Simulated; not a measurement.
**Lu_Ga (+1) in a 54-atom cell of GaN (F-43m)**

Aim: the structure, spin and electronic states of Lu_Ga in GaN (F-43m) with charge +1. The model is a cell of 54 host atoms with 1 Ga taken out and 1 Lu put in.

Program: an electronic-structure code. Level of theory: plane-wave PAW DFT, r2SCAN; relaxation and single points of a defect supercell at fixed charge in a uniform background. Results are calculated unless marked as measured.

### Step 1. Set-up

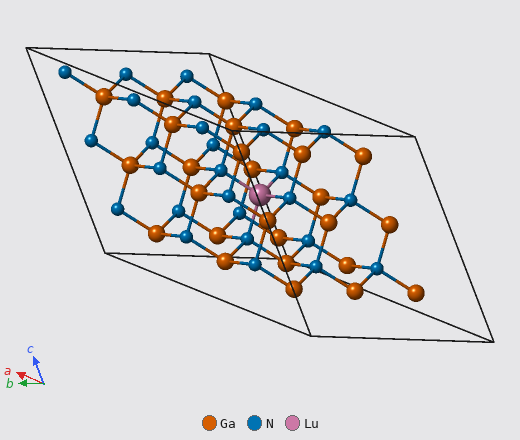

The starting structure, seen from a free direction (gallium orange, nitrogen blue, lutetium pink).

The cell holds 54 atoms: 26 Ga, 27 N and 1 Lu. Its edges and angles: a = 9.542 Å, b = 9.542 Å, c = 9.542 Å, α = 60.0°, β = 60.0°, γ = 60.0°. It derives from GaN (space group F-43m). Nearest the centre at fractional (0.333, 0.667, 0.667): Lu35 at 0.00 Å, N30 at 1.95 Å, N18 at 1.95 Å, N34 at 1.95 Å, N36 at 1.95 Å, Ga33 at 3.18 Å, Ga17 at 3.18 Å, Ga29 at 3.18 Å. The cell carries charge +1.

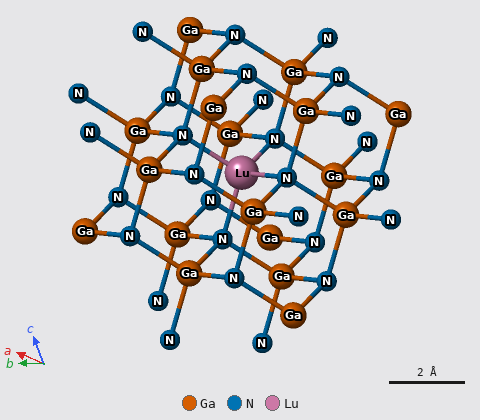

The atoms within 5 Å of the centre.

Coordinates:

```xyz
54
Lattice="0.0000 6.7473 6.7473 6.7473 0.0000 6.7473 6.7473 6.7473 0.0000" Properties=species:S:1:pos:R:3 pbc="T T T"
Ga    0.0000    0.0000    0.0000
N     1.1245    1.1245    1.1245
Ga    2.2491    2.2491    0.0000
N     3.3736    3.3736    1.1245
Ga    4.4982    4.4982    0.0000
N     5.6227    5.6227    1.1245
Ga    2.2491    0.0000    2.2491
N     3.3736    1.1245    3.3736
Ga    4.4982    2.2491    2.2491
N     5.6227    3.3736    3.3736
Ga    6.7473    4.4982    2.2491
N     7.8718    5.6227    3.3736
Ga    4.4982    0.0000    4.4982
N     5.6227    1.1245    5.6227
Ga    6.7473    2.2491    4.4982
N     7.8718    3.3736    5.6227
Ga    8.9964    4.4982    4.4982
N    10.1209    5.6227    5.6227
Ga    0.0000    2.2491    2.2491
N     1.1245    3.3736    3.3736
Ga    2.2491    4.4982    2.2491
N     3.3736    5.6227    3.3736
Ga    4.4982    6.7473    2.2491
N     5.6227    7.8718    3.3736
Ga    2.2491    2.2491    4.4982
N     3.3736    3.3736    5.6227
Ga    4.4982    4.4982    4.4982
N     5.6227    5.6227    5.6227
Ga    6.7473    6.7473    4.4982
N     7.8718    7.8718    5.6227
Ga    4.4982    2.2491    6.7473
N     5.6227    3.3736    7.8718
Ga    6.7473    4.4982    6.7473
N     7.8718    5.6227    7.8718
Lu    8.9964    6.7473    6.7473
N    10.1209    7.8718    7.8718
Ga    0.0000    4.4982    4.4982
N     1.1245    5.6227    5.6227
Ga    2.2491    6.7473    4.4982
N     3.3736    7.8718    5.6227
Ga    4.4982    8.9964    4.4982
N     5.6227   10.1209    5.6227
Ga    2.2491    4.4982    6.7473
N     3.3736    5.6227    7.8718
Ga    4.4982    6.7473    6.7473
N     5.6227    7.8718    7.8718
Ga    6.7473    8.9964    6.7473
N     7.8718   10.1209    7.8718
Ga    4.4982    4.4982    8.9964
N     5.6227    5.6227   10.1209
Ga    6.7473    6.7473    8.9964
N     7.8718    7.8718   10.1209
Ga    8.9964    8.9964    8.9964
N    10.1209   10.1209   10.1209
```

Screening for the image-charge correction: ε∞ = 6.00, ε0 = 10.56, computed on the host (DFPT, PBEsol, on the r2SCAN cell), and a cell off the functional's own equilibrium shifts the ionic part.

The cell's shortest repeat is 9.5 Å.

The run is spin-polarised, with the moment locked to 1 μB.

### Step 2. Relaxation, r2SCAN

Each atom starts 0.05 Å or so off its site in a random direction: a symmetric start keeps its symmetry, and would miss off-centre moves and Jahn–Teller distortions. Forces are taken on a 2×2×2 shifted mesh. The cell holds 1 electron fewer than the neutral one, with a uniform background that keeps it neutral on the whole. The electron count is odd, so at least one spin is unpaired; this run locks the moment at 1 μB.

File qp1_M1.relax/input.yaml:

```yaml
crystal:
  lattice:
    - [0.0, 6.74729083, 6.74729083]
    - [6.74729083, 0.0, 6.74729083]
    - [6.74729083, 6.74729083, 0.0]
  atoms:
    - { symbol: Ga, position: [0.0, 0.0, 0.0] }
    - { symbol: "N", position: [0.08333333, 0.08333333, 0.08333333] }
    - { symbol: Ga, position: [0.0, 0.0, 0.33333333] }
    - { symbol: "N", position: [0.08333333, 0.08333333, 0.41666667] }
    - { symbol: Ga, position: [0.0, 0.0, 0.66666667] }
    - { symbol: "N", position: [0.08333333, 0.08333333, 0.75] }
    - { symbol: Ga, position: [0.0, 0.33333333, 0.0] }
    - { symbol: "N", position: [0.08333333, 0.41666667, 0.08333333] }
    - { symbol: Ga, position: [0.0, 0.33333333, 0.33333333] }
    - { symbol: "N", position: [0.08333333, 0.41666667, 0.41666667] }
    - { symbol: Ga, position: [0.0, 0.33333333, 0.66666667] }
    - { symbol: "N", position: [0.08333333, 0.41666667, 0.75] }
    - { symbol: Ga, position: [0.0, 0.66666667, 0.0] }
    - { symbol: "N", position: [0.08333333, 0.75, 0.08333333] }
    - { symbol: Ga, position: [0.0, 0.66666667, 0.33333333] }
    - { symbol: "N", position: [0.08333333, 0.75, 0.41666667] }
    - { symbol: Ga, position: [0.0, 0.66666667, 0.66666667] }
    - { symbol: "N", position: [0.08333333, 0.75, 0.75] }
    - { symbol: Ga, position: [0.33333333, 0.0, 0.0] }
    - { symbol: "N", position: [0.41666667, 0.08333333, 0.08333333] }
    - { symbol: Ga, position: [0.33333333, 0.0, 0.33333333] }
    - { symbol: "N", position: [0.41666667, 0.08333333, 0.41666667] }
    - { symbol: Ga, position: [0.33333333, 0.0, 0.66666667] }
    - { symbol: "N", position: [0.41666667, 0.08333333, 0.75] }
    - { symbol: Ga, position: [0.33333333, 0.33333333, 0.0] }
    - { symbol: "N", position: [0.41666667, 0.41666667, 0.08333333] }
    - { symbol: Ga, position: [0.33333333, 0.33333333, 0.33333333] }
    - { symbol: "N", position: [0.41666667, 0.41666667, 0.41666667] }
    - { symbol: Ga, position: [0.33333333, 0.33333333, 0.66666667] }
    - { symbol: "N", position: [0.41666667, 0.41666667, 0.75] }
    - { symbol: Ga, position: [0.33333333, 0.66666667, 0.0] }
    - { symbol: "N", position: [0.41666667, 0.75, 0.08333333] }
    - { symbol: Ga, position: [0.33333333, 0.66666667, 0.33333333] }
    - { symbol: "N", position: [0.41666667, 0.75, 0.41666667] }
    - { symbol: Lu, position: [0.33333333, 0.66666667, 0.66666667] }
    - { symbol: "N", position: [0.41666667, 0.75, 0.75] }
    - { symbol: Ga, position: [0.66666667, 0.0, 0.0] }
    - { symbol: "N", position: [0.75, 0.08333333, 0.08333333] }
    - { symbol: Ga, position: [0.66666667, 0.0, 0.33333333] }
    - { symbol: "N", position: [0.75, 0.08333333, 0.41666667] }
    - { symbol: Ga, position: [0.66666667, 0.0, 0.66666667] }
    - { symbol: "N", position: [0.75, 0.08333333, 0.75] }
    - { symbol: Ga, position: [0.66666667, 0.33333333, 0.0] }
    - { symbol: "N", position: [0.75, 0.41666667, 0.08333333] }
    - { symbol: Ga, position: [0.66666667, 0.33333333, 0.33333333] }
    - { symbol: "N", position: [0.75, 0.41666667, 0.41666667] }
    - { symbol: Ga, position: [0.66666667, 0.33333333, 0.66666667] }
    - { symbol: "N", position: [0.75, 0.41666667, 0.75] }
    - { symbol: Ga, position: [0.66666667, 0.66666667, 0.0] }
    - { symbol: "N", position: [0.75, 0.75, 0.08333333] }
    - { symbol: Ga, position: [0.66666667, 0.66666667, 0.33333333] }
    - { symbol: "N", position: [0.75, 0.75, 0.41666667] }
    - { symbol: Ga, position: [0.66666667, 0.66666667, 0.66666667] }
    - { symbol: "N", position: [0.75, 0.75, 0.75] }
  host:
    repeats: [3, 3, 3]
    atoms:
      - { symbol: Ga, position: [0.0, 0.0, 0.0] }
      - { symbol: "N", position: [0.25, 0.25, 0.25] }
total_charge: 1
basis:
  ecutwfc: 500
  xc_grid: 2
hamiltonian:
  xc: r2scan
  pseudopotentials: { kind: paw, paw: { folder: soft_1 } }
kpoints:
  mp_grid: { grid: [2, 2, 2], shift: [0.5, 0.5, 0.5] }
magnetization:
  spin_polarized: true
  initial_magnetization: 1
  spin_locking: { lock_magnetization: hard }
scf:
  occupations: { method: fixed }
  max_iter: 100
output:
  forces: true
  charged_corrections:
    epsilon: 6.0
    static_epsilon: 10.56
    defect_position: [0.333333, 0.666667, 0.666667]
relax:
  f_tol: 0.02
  max_steps: 80
  random_displacement: { amplitude: 0.05, seed: 30 }
checkpoint:
  write: "../qp1_M1.relax.run"
  compress: false
  write_wavefunctions: true
  write_every: 100000
```

On the command line:

```
$ dft run input.yaml --threads 8 --pin off --max-ram 15073MiB --backend cpu --events-out ev --progress --plain --runs-dir out
```

Numbers of over 12 decimals in the logs are rounded to 6 here.

Output:

```text
[... repeated set-up lines and file paths are left out, and long positions are rounded to six places ...]
Warning: This run holds its total moment fixed (magnetization.spin_locking.lock_magnetization: hard) and mixes its density by anderson or broyden (scf.mixing.algorithm, typed or taken by auto). [...]
Engine: dft, x86_64-unknown-linux-gnu
Pseudopotentials: kind: paw
Pseudopotential: Ga, paw, valence charge 13, recommended cutoff 500 eV (meta_gga), soft_1/Ga.paw
Pseudopotential: N, paw, valence charge 5, recommended cutoff 500 eV (meta_gga), soft_1/N.paw
Pseudopotential: Lu, paw, valence charge 25, recommended cutoff 500 eV (meta_gga), soft_1/Lu.paw
Functional definition: r2SCAN
  parameter k0 = 0.174
  parameter k1 = 0.065
  parameter a1 = 4.9479
  exchange = r2scan_x(k0 = k0, k1 = k1, a1 = a1)
  correlation = r2scan_c
Crystal: 54 atoms, lattice volume = 614.353 Å³
Basis set: ecut = 500 eV, 15593 PW (Γ), exchange–correlation on 144×144×144 points (8 copies of the dense FFT grid, shifted against one another)
Bands: 303, of which v1, the nominal top of the filled ones, is band 249 counted from 1 (248 counted from 0)
Symmetry: 1 space group operations
k-points: 4 of 8 (time reversal used)
Non-local potential: Ga, projectors of the file, l = 0: 2, l = 1: 2, l = 2: 3, l = 3: 1
Non-local potential: N, projectors of the file, l = 0: 2, l = 1: 2, l = 2: 1
Non-local potential: Lu, projectors of the file, l = 0: 3, l = 1: 2, l = 2: 2, l = 3: 3
PAW form: soft (Blöchl's): semilocal exchange-correlation on the pseudo side does not see the compensation charge
PAW frozen core: Ga, regenerated for the run's functional (the file was generated under x = pbe(κ = 0.804, μ = 0.219515), c = pbe(β = 0.066725))
PAW frozen core: N, regenerated for the run's functional (the file was generated under x = pbe(κ = 0.804, μ = 0.219515), c = pbe(β = 0.066725))
PAW frozen core: Lu, regenerated for the run's functional (the file was generated under x = pbe(κ = 0.804, μ = 0.219515), c = pbe(β = 0.066725))
PAW one-centre angular grid: Ga, 590 points (default); XC on 160 Gauss nodes
PAW one-centre angular grid: N, 302 points (default); XC on 160 Gauss nodes
PAW one-centre angular grid: Lu, 974 points (default); XC on 160 Gauss nodes
Initial density: superposition of atomic densities (chi_scale 0.1, normalization cell, long waves kept (reshape's long-wave potential 0.22 eV rms))
Starting moments: Σ|m| = 1 μB on 54 of 54 sites
Initial wavefunctions: pseudopotential atomic-orbital guess
Functional: x = r2scan, c = r2scan; τ floored in thin density (d = 2e-4 eV/Å³)
SCF iter   1: F=—  HF=-123746.475776 eV  |F-HF|=—  |Δ(HF+E_count)|=         —  Δρ=6.19e-2 (↑6.11e-2 ↓6.19e-2)  dr2=9.43e1  dr2_τ=2.09e0  dr2_m=4.24e-2  M=1.000 μB ∫|m|=1.033 μB  β_m=1.20  ethr=3.10e-3  ⟨swp⟩=5.0  Hψ=8480  notcnv=0  defer=376
preconditioner: auto → Resta (q_TF=auto, 2.634 Å⁻¹)  ε∞=4.5  [insulator: Δε(μ)=0.028 eV  Ē_g=17.734 eV  n_scr=168 (ndim 8)  ℏωp=33.3 eV  f_vac=0.000  ε∞_Penn≈4.5]
spin=Collinear: Resta preconditioning applied to the charge; magnetization (m = ρ↑ − ρ↓) channel mixes plain (no charge-response kernel on spin).
SCF iter   2: F=—  HF=-123729.787121 eV  |F-HF|=—  |Δ(HF+E_count)|=    1.67e1  Δρ=3.97e-2 (↑3.97e-2 ↓3.91e-2)  dr2=3.72e1  dr2_τ=1.03e-1  dr2_m=1.77e-3  M=1.000 μB ∫|m|=1.190 μB  β_m=1.20  ethr=3.10e-3  ⟨swp⟩=4.0  Hψ=5312  notcnv=0  defer=389  κ⁻¹=1.0e0(r=1)
SCF iter   3: F=—  HF=-123723.863069 eV  |F-HF|=—  |Δ(HF+E_count)|=    5.92e0  Δρ=1.65e-2 (↑1.59e-2 ↓1.65e-2)  dr2=4.57e0  dr2_τ=3.21e-2  dr2_m=4.91e-3  M=1.000 μB ∫|m|=1.276 μB  β_m=1.20  ethr=3.10e-3  ⟨swp⟩=4.4  Hψ=6335  notcnv=0  defer=401  κ⁻¹=7.0e-2(r=2)
SCF iter   4: F=—  HF=-123723.474873 eV  |F-HF|=—  |Δ(HF+E_count)|=   3.88e-1  Δρ=9.49e-3 (↑9.49e-3 ↓9.39e-3)  dr2=1.35e0  dr2_τ=1.33e-2  dr2_m=1.32e-3  M=1.000 μB ∫|m|=1.238 μB  β_m=1.20  ethr=9.19e-4  ⟨swp⟩=3.5  Hψ=4645  notcnv=0  defer=419  κ⁻¹=1.0e-2(r=3)
SCF iter   5: F=—  HF=-123723.684933 eV  |F-HF|=—  |Δ(HF+E_count)|=   2.10e-1  Δρ=2.14e-2 (↑4.20e-3 ↓2.14e-2)  dr2=4.04e0  dr2_τ=5.07e-3  dr2_m=4.59e-1  M=1.000 μB ∫|m|=1.285 μB  β_m=1.20  ethr=2.71e-4  ⟨swp⟩=3.9  Hψ=4230  notcnv=0  defer=420  κ⁻¹=6.0e-3(r=4)
SCF iter   6: F=—  HF=-123723.773013 eV  |F-HF|=—  |Δ(HF+E_count)|=   8.81e-2  Δρ=2.79e-2 (↑4.28e-3 ↓2.79e-2)  dr2=6.42e0  dr2_τ=5.96e-3  dr2_m=8.49e-1  M=1.000 μB ∫|m|=1.315 μB  β_m=1.20  ethr=2.71e-4  ⟨swp⟩=2.5  Hψ=2765  notcnv=0  defer=417  κ⁻¹=3.1e-4(r=5)
SCF iter   7: F=—  HF=-123723.778826 eV  |F-HF|=—  |Δ(HF+E_count)|=   5.81e-3  Δρ=2.83e-2 (↑3.01e-3 ↓2.83e-2)  dr2=5.95e0  dr2_τ=3.10e-3  dr2_m=9.74e-1  M=1.000 μB ∫|m|=1.314 μB  β_m=1.20  ethr=2.71e-4  ⟨swp⟩=2.5  Hψ=3615  notcnv=0  defer=416  κ⁻¹=2.7e-4(r=6)
SCF iter   8: F=—  HF=-123723.793261 eV  |F-HF|=—  |Δ(HF+E_count)|=   1.44e-2  Δρ=3.83e-2 (↑2.33e-3 ↓3.83e-2)  dr2=9.40e0  dr2_τ=4.36e-3  dr2_m=1.94e0  M=1.000 μB ∫|m|=1.380 μB  β_m=1.20  ethr=2.71e-4  ⟨swp⟩=3.2  Hψ=4045  notcnv=0  defer=420  κ⁻¹=2.4e-4(r=7)
SCF iter   9: F=—  HF=-123723.772161 eV  |F-HF|=—  |Δ(HF+E_count)|=   2.11e-2  Δρ=3.77e-2 (↑2.32e-3 ↓3.77e-2)  dr2=9.19e0  dr2_τ=4.32e-3  dr2_m=1.87e0  M=1.000 μB ∫|m|=1.376 μB  β_m=1.20  ethr=2.71e-4  ⟨swp⟩=1.5  Hψ=2661  notcnv=0  defer=419  κ⁻¹=1.5e-5(r=8)
[...]
relax step   6: F+E_penalty+E_count = -123726.88912705 eV  Δ(F+E_penalty+E_count) = -7.308e-4 eV  max|allowed force component| = 5.118e-3 eV/Å  Δτ_max = 0.0034 Å  (9 SCF iters, accepted)
[...]
relax step   7: F+E_penalty+E_count = -123726.88913899 eV  Δ(F+E_penalty+E_count) = -1.195e-5 eV  max|allowed force component| = 2.884e-3 eV/Å  Δτ_max = 0.0008 Å  (8 SCF iters, accepted)
NSCF: frozen V_eff on 4 k-points
the band table was solved once a step of the walk had ended and its energy, with any forces and stress, was formed, with the checks that follow a solve (9333 applications of the Hamiltonian). They found nothing against the state; [...]
iter 1 solved again at ethr=1.00e-12 eV; its pass at ethr=3.10e-3 eV (dr2=4.12e-9 eV) is discarded
SCF iter   1: F=—  HF=-123726.889139 eV  |F-HF|=—  |Δ(HF+E_count)|=         —  Δρ=5.94e-7 (↑5.06e-7 ↓5.94e-7)  dr2=4.09e-9  dr2_τ=2.50e-11  dr2_m=5.87e-11  M=1.000 μB ∫|m|=1.232 μB  β_m=1.20  ethr=1.00e-12  ⟨swp⟩=2.8  Hψ=8738  notcnv=0
SCF iter   2: F=-123726.889139 eV  HF=-123726.889139 eV  |F-HF|=6.40e-10  |Δ(HF+E_count)|=  7.71e-10  Δρ=4.23e-7 (↑4.09e-7 ↓4.23e-7)  dr2=2.40e-9  dr2_τ=1.14e-11  dr2_m=5.92e-12  M=1.000 μB ∫|m|=1.232 μB  ethr=1.00e-12  ⟨swp⟩=3.0  Hψ=6432  notcnv=0
SCF 8 converged in 2 iterations: F = -123726.889139 eV  dr2 = 2.40e-9
NSCF: frozen V_eff on 4 k-points
the band table was solved once a step of the walk had ended and its energy, with any forces and stress, was formed, with the checks that follow a solve (7500 applications of the Hamiltonian). They found nothing against the state; [...]
SCF converged after 2 iterations
Stability not checked: this state was not tested for a lower state beside it, because the mixer in use, unlike msr1, does not test its closes by its own steps (another_mixer; see scf.mixing.algorithm and scf.lower_state_search)
Magnetization: 1.0000 μB (249.0000 up, 248.0000 down)
Absolute magnetization: 1.2336 μB (∫|ρ↑−ρ↓|, with the PAW one-centre terms)
Spin contamination: 0.0012 ħ² per cell (⟨S²⟩ above its minimum at these occupations)
Per-site moments (μB) at R_I (Å): [(0.00100102, 0.802663), (0.035583, 0.802663), (0.00101633, 0.802678), [... 51 left out ...]
Free energy (F): -123726.889139 eV
Harris-Foulkes:  -123726.889139 eV  (|F-HF|=6.40e-10)
Internal energy: -123726.889139 eV  (E = F + TS)
E sigma→0 (E₀):  -123726.889139 eV
Fermi energy:    9.701636 (↑ 9.632825, ↓ 9.701636) eV
--- Per-component energies (eV) ---
  E_band       = -272.167038
  E_kinetic    = 6805.266337
  E_local      = -43717.353106  (includes V_loc(G=0)·N_el)
  E_nonlocal   = -671.995486
  E_hartree    = 26293.120491
  E_xc         = -3273.853301
  E_vxc        = -4006.138699  (∫ρ·V_xc dr)
  E_paw        = -63232.697133  (= ΣΔE_a)
  E_vpaw       = -11487.555901  (= ΣTr[D̂ρ^β])
  E_aug_tail   = 0.000464  (compensation charges beyond the density's cutoff)
  E_vtau       = 219.368461  (kinetic-family band-sum trace: ∫τ·v_τ [+ j·A + Jᵃ·Aᵃ] dr)
  E_ewald      = -45912.272561
  E_core_change = -17.104844  (= ΣΔE_core)
  E_smearing   = -0.000000  (= −TS)
  E_closure    = 0.000000  (closes the sum)
  E_deformation_potential = 18.555716  (in the stress; not in F)
  Σ components = -123726.889139   (vs F -123726.889139, Δ=0.00e0)
--- Forces (eV/Å), atoms counted from 1 ---
  atom   1  Ga     0.00039831    -0.00013034     0.00038520
  atom   2  N      0.00054709     0.00005052    -0.00034223
  [... 14 atoms left out ...]
  atom  17  Ga    -0.00003854     0.00015302     0.00030079
  atom  18  N     -0.00060318     0.00072409    -0.00023490
  [... 6 atoms left out ...]
  atom  25  Ga     0.00046668     0.00026995     0.00052195
  [... 3 atoms left out ...]
  atom  29  Ga     0.00027262     0.00057649     0.00021734
  atom  30  N      0.00017066    -0.00085320     0.00032991
  [... 2 atoms left out ...]
  atom  33  Ga    -0.00029422     0.00010644     0.00014891
  atom  34  N     -0.00021785    -0.00003757    -0.00098248
  atom  35  Lu     0.00039896     0.00020159     0.00282703
  atom  36  N     -0.00060224    -0.00053869    -0.00162686
  [... 10 atoms left out ...]
  atom  47  Ga     0.00016799     0.00023951     0.00083979
  [... 7 atoms left out ...]
  max |Σ_I F_I| component: 3.23e-3 eV/Å
--- Charged-cell corrections in eV (Makov–Payne, q = +1.000 e, ε = 10.560) ---
  F (periodic)     = -123726.889139  (uncorrected; the corrections below are reported, never added to it)
  E_corr1          = +0.231646  (monopole, q²α_M/2εL)
  F Makov-Payne    = -123726.657493  (F + E_corr1; no measured alignment; for a localised charge, not one spread in a band: unchecked)
  no potential alignment in this run, which stands beside a crystal: run the host's input off dft write-host-input, and read the two finished runs by dft place-levels (neither reads a slab, a wire or a sheet, whose cell leaves a vacuum)
--- Band table (eV; the first three rows and the last of 8) ---
  k-point 0 ↑: bands = ["-45.2763", "-15.6403", "-15.6399", "-15.6285", [... 295 left out ...] "19.0899", "19.0948", "19.1479", "19.4587"]
  k-point 1 ↑: bands = ["-45.2763", "-15.6403", "-15.6399", "-15.6285", [... 295 left out ...] "18.8471", "18.8646", "18.9574", "19.5411"]
  [... further k-points left out ...]
--- Relaxed structure (7 steps of the walk, 6 accepted, 0 SCFs on fresh bases) ---
  F+E_penalty+E_count = -123726.88913899 eV   max|allowed force component| = 2.884e-3 eV/Å
  atoms:
    - { symbol: Ga, position: [0.000508, 0.000281, -0.000265] }
    - { symbol: N, position: [0.083754, 0.083367, 0.083155] }
    [... 14 atoms left out ...]
    - { symbol: Ga, position: [-0.004224, 0.667470, 0.666948] }
    - { symbol: N, position: [0.060547, 0.758027, 0.757637] }
    [... 6 atoms left out ...]
    - { symbol: Ga, position: [0.334176, 0.329724, 0.003452] }
    [... 3 atoms left out ...]
    - { symbol: Ga, position: [0.334231, 0.328891, 0.667001] }
    - { symbol: N, position: [0.425050, 0.393248, 0.757821] }
    [... 2 atoms left out ...]
    - { symbol: Ga, position: [0.334177, 0.667476, 0.328551] }
    - { symbol: N, position: [0.424867, 0.758025, 0.393332] }
    - { symbol: Lu, position: [0.332538, 0.665364, 0.665337] }
    - { symbol: N, position: [0.423009, 0.756035, 0.755761] }
    [... 10 atoms left out ...]
    - { symbol: Ga, position: [0.670677, 0.329724, 0.666951] }
    [... 7 atoms left out ...]
```

Run time: 5.8 min. Hardware: 8 threads of INTEL XEON PLATINUM 8581C at 2.10GHz (Emerald Rapids), shared host; peak memory 10 GiB; 41 min of CPU time.

[end of part 1 of 2]

[Logs are printed without paths, hosts, clocks, repeated set-up lines and the standing remarks that a program may print on its own settings, such as how far it seeks lower states.]

[Hosts, paths, dates, database ids (printed as entryN), source tags and the programs' standing remarks are cut or masked in the printed files.]

[A defect's name tells the site on which it was built; relaxed atoms can leave that site.]

[For some hosts the program warned that the k-mesh of the response run may be too coarse for force constants and the static dielectric constant; such warnings are not shown here.]
